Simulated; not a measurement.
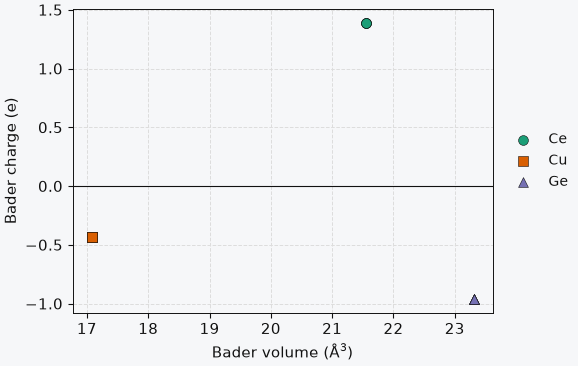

Bader charges of the atoms (positive: electrons lost), against the volumes of their basins.

System: CeCuGe, space group P6_3/mmc, 12 atoms in the cell, a database entry, rescaled.

```yaml
crystal:
  lattice:
    - [4.26732, 0.00000, 0.00000]
    - [-2.13366, 3.69561, 0.00000]
    - [0.00000, 0.00000, 15.71034]
  atoms:
    - { symbol: Cu, position: [0.33330, 0.66670, 0.12500] }
    - { symbol: Cu, position: [0.33330, 0.66670, 0.62500] }
    - { symbol: Cu, position: [0.66660, 0.33330, 0.37500] }
    - { symbol: Cu, position: [0.66660, 0.33330, 0.87500] }
    - { symbol: Ge, position: [0.33330, 0.66670, 0.37500] }
    - { symbol: Ge, position: [0.33330, 0.66670, 0.87500] }
    - { symbol: Ge, position: [0.66660, 0.33330, 0.12500] }
    - { symbol: Ge, position: [0.66660, 0.33330, 0.62500] }
    - { symbol: Ce, position: [0.00000, 0.00000, 0.00000] }
    - { symbol: Ce, position: [0.00000, 0.00000, 0.50000] }
    - { symbol: Ce, position: [0.00000, 0.00000, 0.25000] }
    - { symbol: Ce, position: [0.00000, 0.00000, 0.75000] }
```

DFT with PBE, PAW plane waves, spin-polarised, 6×6×2 k mesh, Fermi-Dirac smearing of 0.1 eV.

What are the charges by element?

The Bader charges are Ce +1.39 e, Cu −0.43 e and Ge −0.96 e. Summed over the cell, Ce gives up most (5.6 e) and Ge takes most (3.8 e).

Which atoms take the most room?

Ge has the largest basins, 23.3 Å³ on average, and Cu the smallest, 17.1 Å³.

The run may have settled in a state above the lowest, so this need not be the ground state.

Run time: the run behind this (12 atoms in its input) took 7.9 min on 2 threads (processor not recorded). The program was a development build.
